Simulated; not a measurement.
# O vacancy in Ga₂O₃: how the atoms around it move

An O vacancy in Ga₂O₃, a crystal with space group C2/m: charge state +1, in a supercell of 119 atoms whose total spin moment was set to 1 μB. The atoms were relaxed with r²SCAN.

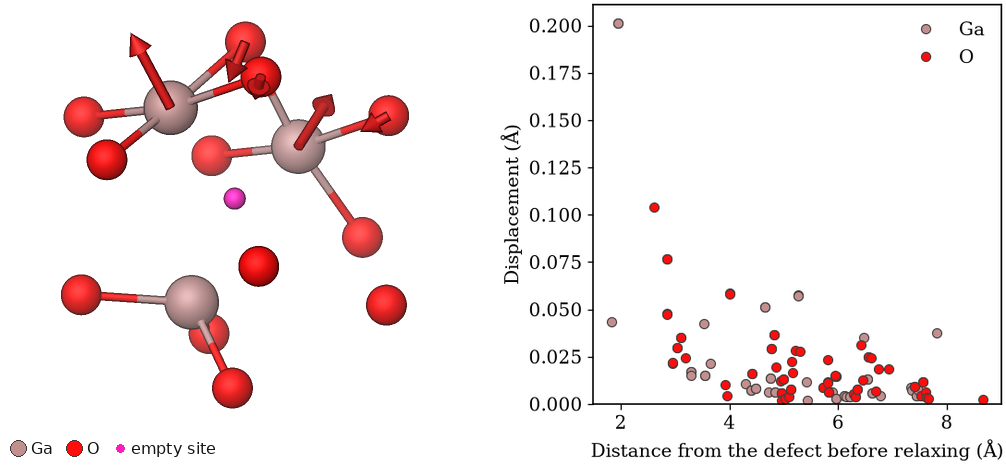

Left: the surroundings of the defect before relaxing, with arrows 7 times as long as the displacements. Right: how far each atom moves.

The nearest neighbours of the empty site are three Ga. Some of them move toward it and others away: Ga from 1.83–1.94 Å to 1.80–2.14 Å. The largest displacement is 0.20 Å; beyond 4.6 Å, half the shortest distance between a defect and its periodic image, no atom moves by more than 0.06 Å.

Run time: 23 s on 1 × NVIDIA H100 80GB HBM3 with 6 threads of AMD EPYC 7R13 (Zen 3), shared host (relaxation of atoms, r2SCAN, spin-polarised, Ga48O71, 119 atoms, charge +1, k-mesh 1×1×1, cutoff 500 eV).
